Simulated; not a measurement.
# In2O3 (R-3c): the host for defect calculations

Before any defect goes in: In2O3 (R-3c) at rest, and how it screens a charge.

Calculated with an electronic-structure code; plane-wave PAW DFT, r2SCAN; relaxation of the host's cell and atoms; PAW set soft_1, in the first sound run; inputs show where later runs differ.

### 1. Set-up

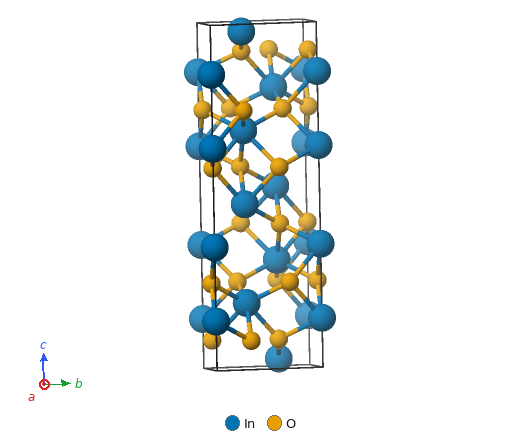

The starting structure, seen slightly off an axis (indium blue, oxygen orange). This picture shows the conventional cell, with its axes. Some periodic images of atoms are drawn too.

### 2. Host cell relaxation

Lattice and positions are set free, within the symmetry that the program keeps.

File cell/input.yaml:

```yaml
crystal:
  lattice:
    - [2.7581043, 1.5923923, 4.8636868]
    - [-2.7581043, 1.5923923, 4.8636868]
    - [0.0, -3.1847845, 4.8636868]
  atoms:
    - { symbol: In, position: [0.642884, 0.642884, 0.642884] }
    - { symbol: In, position: [0.857116, 0.857116, 0.857116] }
    - { symbol: In, position: [0.357116, 0.357116, 0.357116] }
    - { symbol: In, position: [0.142884, 0.142884, 0.142884] }
    - { symbol: O, position: [0.0464953, 0.75, 0.4535047] }
    - { symbol: O, position: [0.75, 0.4535047, 0.0464953] }
    - { symbol: O, position: [0.4535047, 0.0464953, 0.75] }
    - { symbol: O, position: [0.9535047, 0.25, 0.5464953] }
    - { symbol: O, position: [0.5464953, 0.9535047, 0.25] }
    - { symbol: O, position: [0.25, 0.5464953, 0.9535047] }
basis:
  ecutwfc: 500
  xc_grid: 2
hamiltonian:
  xc: r2scan
  pseudopotentials: { kind: paw, paw: { folder: soft_1 } }
kpoints:
  mp_grid: { grid: [6, 6, 6] }
scf:
  occupations: { method: fixed }
  max_iter: 100
relax:
  f_tol: 0.005
  max_steps: 60
  cell: {}
output:
  forces: true
  stress: true
checkpoint:
  write: "../cell.run"
  compress: false
  write_wavefunctions: false
  write_every: 100000
```

Started as:

```bash
$ dft run input.yaml --threads 32 --pin off --max-ram 131891MiB --backend cuda --events-out ev --progress --plain --runs-dir out
```

Numbers of over 12 decimals in the logs are rounded to 6 here.

Log:

```text
[... repeated set-up lines and file paths are left out, and long positions are rounded to six places ...]
Engine: dft, aarch64-unknown-linux-gnu
Pseudopotentials: kind: paw
Pseudopotential: In, paw, valence charge 13, recommended cutoff 500 eV (meta_gga), soft_1/In.paw
Pseudopotential: O, paw, valence charge 6, recommended cutoff 500 eV (meta_gga), soft_1/O.paw
Functional definition: r2SCAN
  parameter k0 = 0.174
  parameter k1 = 0.065
  parameter a1 = 4.9479
  exchange = r2scan_x(k0 = k0, k1 = k1, a1 = a1)
  correlation = r2scan_c
[...]
Crystal: 10 atoms, lattice volume = 128.167 Å³
Basis set: ecut = 500 eV, 3263 PW (Γ), exchange–correlation on 90×90×90 points (8 copies of the dense FFT grid, shifted against one another)
Bands: 54, of which v1, the nominal top of the filled ones, is band 44 counted from 1 (43 counted from 0)
Symmetry: 12 space group operations
Space group: R-3c (ITA 167), of the structure as read, at distance tolerance 5.0e-5 Å
k-points: 32 of 216
Non-local potential: In, projectors of the file, l = 0: 2, l = 1: 2, l = 2: 2, l = 3: 1
Non-local potential: O, projectors of the file, l = 0: 2, l = 1: 2, l = 2: 1
PAW form: soft (Blöchl's): semilocal exchange-correlation on the pseudo side does not see the compensation charge
PAW frozen core: In, regenerated for the run's functional (the file was generated under x = pbe(κ = 0.804, μ = 0.219515), c = pbe(β = 0.066725))
PAW frozen core: O, regenerated for the run's functional (the file was generated under x = pbe(κ = 0.804, μ = 0.219515), c = pbe(β = 0.066725))
PAW one-centre angular grid: In, 590 points (default); XC on 160 Gauss nodes
PAW one-centre angular grid: O, 302 points (default); XC on 160 Gauss nodes
Initial density: superposition of atomic densities (chi_scale 0.1, normalization cell, long waves kept (reshape's long-wave potential 0.00 eV rms))
Initial wavefunctions: pseudopotential atomic-orbital guess
[...]
Functional: x = r2scan, c = r2scan; τ floored in thin density (d = 2e-4 eV/Å³)
SCF iter   1: F=—  HF=-25862.314560 eV  |Δ(HF+E_count)|=         —  Δρ=7.31e-2  dr2=4.96e0  dr2_τ=4.54e-1  Hψ=5978
preconditioner: auto → Resta (q_TF=auto, 2.563 Å⁻¹)  ε∞=4.0  [insulator: Δε(μ)=1.802 eV  Ē_g=17.785 eV  n_scr=32 (ndim 8)  ℏωp=30.8 eV  f_vac=0.000  ε∞_Penn≈4.0]
SCF iter   2: F=—  HF=-25861.751090 eV  |Δ(HF+E_count)|=   5.63e-1  Δρ=3.81e-2  dr2=1.22e0  dr2_τ=6.03e-2  Hψ=3506
SCF iter   3: F=—  HF=-25861.693457 eV  |Δ(HF+E_count)|=   5.76e-2  Δρ=7.57e-3  dr2=9.21e-2  dr2_τ=8.26e-3  Hψ=2918
automatic band count: iteration 3 solves 51 bands in place of 54: the levels show a gap, and the empty bands left out lie too high to hold charge; the band table lists the bands solved (type scf.n_extra_bands for more)
SCF iter   4: F=—  HF=-25861.686920 eV  |Δ(HF+E_count)|=   6.54e-3  Δρ=3.35e-3  dr2=9.38e-3  dr2_τ=1.36e-3  Hψ=2999
[...]
SCF iter   8: F=-25861.688197 eV  HF=-25861.688197 eV  |Δ(HF+E_count)|=   2.20e-7  Δρ=3.76e-6  dr2=1.91e-8  dr2_τ=1.02e-9  Hψ=6337
SCF 1 converged in 8 iterations: F = -25861.688197 eV  dr2 = 1.91e-8
  greatest PAW one-centre occupation: 0.990 electrons in one spin orbital (limit 2), on the In atom at site 3 (counted from 0), in its partial waves of l = 2
relax step   1: F+E_penalty+E_count = -25861.68819664 eV  Δ(F+E_penalty+E_count) = +0.000e0 eV  max|allowed force component| = 1.935e-2 eV/Å  Δτ_max = 0.0000 Å  P = -0.826 GPa  Ω = 128.167 Å³  (8 SCF iters, dr2 threshold 1.00e-7 eV, accepted)
[... the SCF cycles and remarks between the steps are left out from here to the last step ...]
relax step   2: F+E_penalty+E_count = -25861.68997324 eV  Δ(F+E_penalty+E_count) = -1.777e-3 eV  max|allowed force component| = 1.066e-2 eV/Å  Δτ_max = 0.0012 Å  P = +0.108 GPa  Ω = 127.492 Å³  energy of the carried Pulay correction = +2.965e-4 eV  (5 SCF iters, dr2 threshold 1.00e-6 eV, accepted)
relax step   3: F+E_penalty+E_count = -25861.69001159 eV  Δ(F+E_penalty+E_count) = -3.836e-5 eV  max|allowed force component| = 4.923e-3 eV/Å  Δτ_max = 0.0011 Å  P = +0.025 GPa  Ω = 127.563 Å³  energy of the carried Pulay correction = +2.653e-4 eV  (5 SCF iters, dr2 threshold 1.18e-7 eV, accepted)
relax step   4: F+E_penalty+E_count = -25861.69002298 eV  Δ(F+E_penalty+E_count) = -1.139e-5 eV  max|allowed force component| = 6.345e-4 eV/Å  Δτ_max = 0.0004 Å  P = -0.002 GPa  Ω = 127.577 Å³  energy of the carried Pulay correction = +2.590e-4 eV  (5 SCF iters, dr2 threshold 7.09e-9 eV, accepted)
[...]
iter 1 solved again at ethr=1.85e-8 eV; its pass at ethr=3.10e-3 eV (dr2=1.63e-5 eV) is discarded
SCF iter   1: F=—  HF=-25861.689412 eV  |Δ(HF+E_count)|=         —  Δρ=1.34e-5  dr2=2.30e-8  dr2_τ=8.15e-8  Hψ=10590
[...]
SCF iter   2: F=—  HF=-25861.689766 eV  |Δ(HF+E_count)|=   3.54e-4  Δρ=7.00e-6  dr2=6.49e-9  dr2_τ=7.09e-9  Hψ=3009
SCF iter   3: F=—  HF=-25861.689766 eV  |Δ(HF+E_count)|=   1.41e-8  Δρ=7.91e-7  dr2=2.83e-10  dr2_τ=1.16e-10  Hψ=2944
SCF iter   4: F=-25861.689766 eV  HF=-25861.689766 eV  |Δ(HF+E_count)|=  6.55e-11  Δρ=1.30e-7  dr2=2.05e-11  dr2_τ=1.75e-12  Hψ=8605
SCF 5 converged in 4 iterations: F = -25861.689766 eV  dr2 = 2.05e-11
relax step   5: F+E_penalty+E_count = -25861.68976605 eV  Δ(F+E_penalty+E_count) = +2.569e-4 eV  max|allowed force component| = 6.255e-4 eV/Å  Δτ_max = 0.0000 Å  P = +0.000 GPa  Ω = 127.577 Å³  stress off target by 1.25e-3 GPa  SCF on the basis re-selected at this cell (its energy is not comparable with the rows above)  (4 SCF iters)
basis re-selected at this cell: Δ(F+E_penalty+E_count) = +2.569e-4 eV, ΔP = +0.002 GPa vs the last step (what re-selecting the basis moved, of the pressure what is left beyond the Pulay correction that the steps carried, after the strain that the cell walked [...]
SCF converged after 4 iterations
Free energy (F): -25861.689766 eV
Harris-Foulkes:  -25861.689766 eV  (|F-HF|=7.28e-12)
Internal energy: -25861.689766 eV  (E = F + TS)
E sigma→0 (E₀):  -25861.689766 eV
Fermi energy:    8.476084 eV
--- Per-component energies (eV) ---
  E_band       = -27.800560
  E_kinetic    = 1900.670934
  E_local      = -5646.357900  (includes V_loc(G=0)·N_el)
  E_nonlocal   = 1632.668493
  E_hartree    = 2225.153912
  E_xc         = -945.361102
  E_vxc        = -980.954628  (∫ρ·V_xc dr)
  E_paw        = -17952.239863  (= ΣΔE_a)
  E_vpaw       = -1447.370697  (= ΣTr[D̂ρ^β])
  E_aug_tail   = 0.001196  (compensation charges beyond the density's cutoff)
  E_vtau       = 63.234056  (kinetic-family band-sum trace: ∫τ·v_τ [+ j·A + Jᵃ·Aᵃ] dr)
  E_ewald      = -7079.895987
  E_core_change = 3.670552  (= ΣΔE_core)
  E_smearing   = -0.000000  (= −TS)
  E_closure    = 0.000000  (closes the sum)
  Σ components = -25861.689766   (vs F -25861.689766, Δ=0.00e0)
--- Forces (eV/Å), atoms counted from 1 ---
  atom   1  In     0.00000000    -0.00000000    -0.00062547
  atom   2  In     0.00000000     0.00000000     0.00062547
  atom   3  In    -0.00000000     0.00000000     0.00062547
  atom   4  In    -0.00000000    -0.00000000    -0.00062547
  atom   5  O      0.00027524     0.00047673    -0.00000000
  atom   6  O      0.00027524    -0.00047673     0.00000000
  [... 4 more lines of this table ...]
  max |Σ_I F_I| component: 3.20e-18 eV/Å
--- Stress (GPa, compression-positive) ---
       -0.000491      -0.000000      -0.000000
       -0.000000      -0.000491       0.000000
       -0.000000       0.000000       0.001254
  P = ⅓ Tr σ = 0.0001 GPa (0.001 kbar)
--- Band table (eV; the first three rows and the last of 32) ---
  k-point 0: bands = ["-10.0079", "-9.1515", "-9.1515", "-8.9559", "-8.9559", "-8.8771", "-4.1763", "-4.1763", "-4.0294", "-4.0294", [... rest cut ...]
  k-point 1: bands = ["-9.9350", "-9.1435", "-9.1374", "-9.0238", "-8.9713", "-8.8982", "-4.1589", "-4.1466", "-4.0518", "-4.0338", [... rest cut ...]
--- Relaxed structure (4 steps of the walk, 4 accepted, 1 SCFs on fresh bases) ---
  F+E_penalty+E_count = -25861.68976605 eV   max|allowed force component| = 6.255e-4 eV/Å   (the final SCF, on the basis selected at the relaxed cell)
  cell:  # Å, volume = 127.5770 Å³
    - [2.754348, 1.590223, 4.854496]
    - [-2.754348, 1.590223, 4.854496]
    - [0, -3.180447, 4.854496]
  atoms:
    - { symbol: In, position: [0.642934, 0.642934, 0.642934] }
    - { symbol: In, position: [0.857066, 0.857066, 0.857066] }
    - { symbol: In, position: [0.357066, 0.357066, 0.357066] }
    - { symbol: In, position: [0.142934, 0.142934, 0.142934] }
    - { symbol: O, position: [0.046589, 0.75, 0.453411] }
    - { symbol: O, position: [0.75, 0.453411, 0.046589] }
  [... 4 more lines of this table ...]
```

It took 3.5 s on 1 × NVIDIA GB200 with 32 threads of Arm Neoverse V2, shared host; peak memory 1.1 GiB.

The steps of the relaxation:

```tsv
step	energy less that of the first step (eV)	largest force component (eV/Å)	pressure (GPa)	volume (Å³)
1	0.0000	0.0194	-0.83	128.17
2	-0.0018	0.0107	0.11	127.49
3	-0.0018	0.0049	0.03	127.56
4	-0.0018	0.0006	0.00	127.58
5*	-0.0016	0.0006	0.00	127.58
```

Relaxation steps marked * repeat the geometry before them on a plane-wave basis chosen anew for their cell, so energy and pressure can jump there.

The run keeps the 12 symmetry operations that it works with, so distortions that break them were not tested.

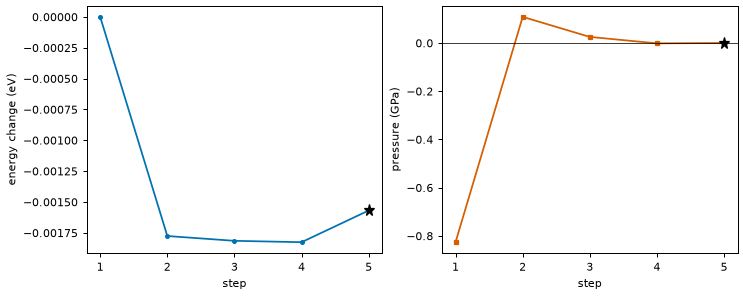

Energy and pressure along the relaxation. Stars mark steps on a basis chosen anew.

```tsv
conventional cell, symmetrised	before	after	change
a (Å)	5.516	5.509	-0.1 %
b (Å)	5.516	5.509	-0.1 %
c (Å)	14.591	14.563	-0.2 %
volume (Å³/atom)	12.82	12.76	-0.5 %
```

This step gave:

- pressure: 9.04e-5 GPa

The cell shrank by 0.5 % in volume.

### 3. Dielectric tensors of the host

The response to a uniform electric field gives the electronic dielectric tensor.

This step: plane-wave PAW DFPT, PBEsol; dielectric tensors, Born charges and zone-centre modes of the host; PAW set soft_1.

File eps/input.yaml:

```yaml
crystal:
  lattice:
    - [2.7543478206, 1.5902234723, 4.8544962128]
    - [-2.7543478206, 1.5902234723, 4.8544962128]
    - [0.0, -3.1804468947, 4.8544962291]
  atoms:
    - { symbol: In, position: [0.6429341869, 0.6429341869, 0.6429341869] }
    - { symbol: In, position: [0.8570658131, 0.8570658131, 0.8570658131] }
    - { symbol: In, position: [0.3570658131, 0.3570658131, 0.3570658131] }
    - { symbol: In, position: [0.1429341869, 0.1429341869, 0.1429341869] }
    - { symbol: O, position: [0.0465888658, 0.75, 0.4534111342] }
    - { symbol: O, position: [0.75, 0.4534111342, 0.0465888658] }
    - { symbol: O, position: [0.4534111342, 0.0465888658, 0.75] }
    - { symbol: O, position: [0.9534111342, 0.25, 0.5465888658] }
    - { symbol: O, position: [0.5465888658, 0.9534111342, 0.25] }
    - { symbol: O, position: [0.25, 0.5465888658, 0.9534111342] }
basis:
  ecutwfc: 420
hamiltonian:
  xc: pbesol
  pseudopotentials: { kind: paw, paw: { folder: soft_1 }, xc_functional: pbe }
kpoints:
  mp_grid: { grid: [5, 5, 5] }
scf:
  occupations: { method: fixed }
  max_iter: 100
phonons:
  method: dfpt
  dielectric: true
  rigid_motions: translations
```

Log:

```text
[...]
Crystal: 10 atoms, lattice volume = 127.577 Å³
Basis set: ecut = 420 eV, 2489 PW (Γ), exchange–correlation on 80×80×80 points (8 copies of the dense FFT grid, shifted against one another)
Bands: 54, of which v1, the nominal top of the filled ones, is band 44 counted from 1 (43 counted from 0)
Symmetry: 12 space group operations
k-points: 63 of 125 (irreducible under 1 space group operation, time reversal used)
[...]
SCF iter   1: F=—  HF=-25468.756912 eV  |Δ(HF+E_count)|=         —  Δρ=6.25e-2  dr2=3.21e0  Hψ=11021
[...]
SCF iter   2: F=—  HF=-25468.090940 eV  |Δ(HF+E_count)|=   6.66e-1  Δρ=3.09e-2  dr2=8.55e-1  Hψ=5428
[...]
SCF iter  10: F=-25467.858556 eV  HF=-25467.858556 eV  |Δ(HF+E_count)|=   2.37e-9  Δρ=2.47e-7  dr2=5.92e-11  Hψ=24686
SCF 1 converged in 10 iterations: F = -25467.858556 eV  dr2 = 5.92e-11
[...]
the response reads at least the filled bands of the reference SCF and the lowest empty band at each k-point, and that SCF's band table does not vouch for those bands. The notice of the band table in this run's record says why
[...]
NSCF: frozen V_eff on 1 k-points
[...]
NSCF: frozen V_eff on 19 k-points, pencils in batches of 32, up to order 216
[...]
DFPT response loops at q = (0, 0, 0) (fractional): preconditioner auto → Resta (q_TF=auto, 2.565 Å⁻¹)  ε∞=7.3 (no band partly filled); β = 1.00, the filter's whole step (`scf.mixing.beta` (0.50) is not read by the response loops at its default; [...]
[...]
DFPT response loops at Γ: preconditioner auto → Resta (q_TF=auto, 2.565 Å⁻¹)  ε∞=7.3 (no band partly filled); β = 1.00, the filter's whole step (`scf.mixing.beta` (0.50) is not read by the response loops at its default; [...]
[...]
SCF 1 converged in 6 iterations: F = -25467.390865 eV  dr2 = 7.50e-9
[...]
SCF converged after 10 iterations
[...]
Born effective charges Z* (e; rows j = field, columns β = displacement):
    site 0:
         3.39230   -0.02953    0.00000
         0.02953    3.39230   -0.00000
        -0.00000   -0.00000    3.27805
    site 1:
         3.39230    0.02953   -0.00000
        -0.02953    3.39230   -0.00000
         0.00000   -0.00000    3.27805
    site 2:
         3.39230   -0.02953    0.00000
         0.02953    3.39230   -0.00000
        -0.00000   -0.00000    3.27805
    site 3:
         3.39230    0.02953   -0.00000
        -0.02953    3.39230   -0.00000
         0.00000   -0.00000    3.27805
    site 4:
        -2.20061   -0.10552    0.36915
        -0.10552   -2.32245   -0.21313
         0.49077   -0.28335   -2.18537
    site 5:
        -2.20061    0.10552   -0.36915
         0.10552   -2.32245   -0.21313
        -0.49077   -0.28335   -2.18537
    site 6:
        -2.38338   -0.00000    0.00000
         0.00000   -2.13969    0.42626
        -0.00000    0.56669   -2.18537
    site 7:
        -2.20061   -0.10552    0.36915
        -0.10552   -2.32245   -0.21313
         0.49077   -0.28335   -2.18537
    site 8:
        -2.38338   -0.00000    0.00000
         0.00000   -2.13969    0.42626
        -0.00000    0.56669   -2.18537
    site 9:
        -2.20061    0.10552   -0.36915
         0.10552   -2.32245   -0.21313
        -0.49077   -0.28335   -2.18537
  Z* charge neutrality: 2.835e-2 e pre-enforcement
  solved inside a basis spanned on kpoints, on 8×8×8 k-points, its susceptibility summed on 10×10×10: ε∞ is read to err by 4.1e-2, Z* by 3.0e-2 e (field_mesh: kpoints solves on kpoints); Z* is corrected for what the basis lacks
  optical modes at Γ without the LO–TO term, one row a degenerate level:
      ω (cm⁻¹)  modes    IR ((D/Å)²/amu)
        121.44      1             0.0000
        156.05      1             0.0000
        164.22      2             0.0024
        168.40      2             0.0000
        213.66      2             0.0000
        232.47      1             0.0000
        254.32      1            33.8602
        261.56      2             0.0000
        285.62      2            30.6500
        367.06      1             0.0000
[...]
optical modes at Γ + LO–TO along q̂ = [1.0000, 0.0000, 0.0000]:
      ω (cm⁻¹)  modes    IR ((D/Å)²/amu)
[...]
optical modes at Γ + LO–TO along q̂ = [0.0000, 1.0000, 0.0000]:
      ω (cm⁻¹)  modes    IR ((D/Å)²/amu)
[...]
optical modes at Γ + LO–TO along q̂ = [0.0000, 0.0000, 1.0000]:
      ω (cm⁻¹)  modes    IR ((D/Å)²/amu)
[...]
261.56      2             0.0000
        285.62      2            30.6500
        362.94      1             9.0534
        367.06      1             0.0000
        369.03      2             0.0000
        414.04      2            74.3052
        467.23      2             3.8736
        481.80      1             0.0000
        530.17      1             0.0000
        565.43      2             0.0000
        576.91      1            43.6826
        589.73      1             0.0000
```

The job ended after 12 s (1 × NVIDIA GB200 with 32 threads; peak memory 2.8 GiB).

The column dr2 measures how far the density is from self-consistency, as an energy; F and HF (Harris–Foulkes) agree once it is small.

Electronic dielectric tensor:

```
5.22 0.00 0.00
0.00 5.22 0.00
0.00 0.00 4.98
```

Static dielectric tensor:

```
12.14  0.00  0.00
 0.00 12.14  0.00
 0.00  0.00 15.15
```

The principal values of the electronic dielectric tensor are 4.98, 5.22 and 5.22. The principal values of the static dielectric tensor are 12.14, 12.14 and 15.15.

(Part 1 of 3 ends here.)

[Logs are printed without paths, hosts, clocks, repeated set-up lines and the standing remarks that a program may print on its own settings, such as how far it seeks lower states.]

[Hosts, paths, dates, database ids (printed as entryN), source tags and the programs' standing remarks are cut or masked in the printed files.]

[Runs of the host that timed out are not shown.]

[For some hosts the program warned that the k-mesh of the response run may be too coarse for force constants and the static dielectric constant; such warnings are not always shown.]

[The program warned that the k-mesh of a response run behind this text may be too coarse: force constants, and the static dielectric constant and all else formed from them, are not shown converged.]
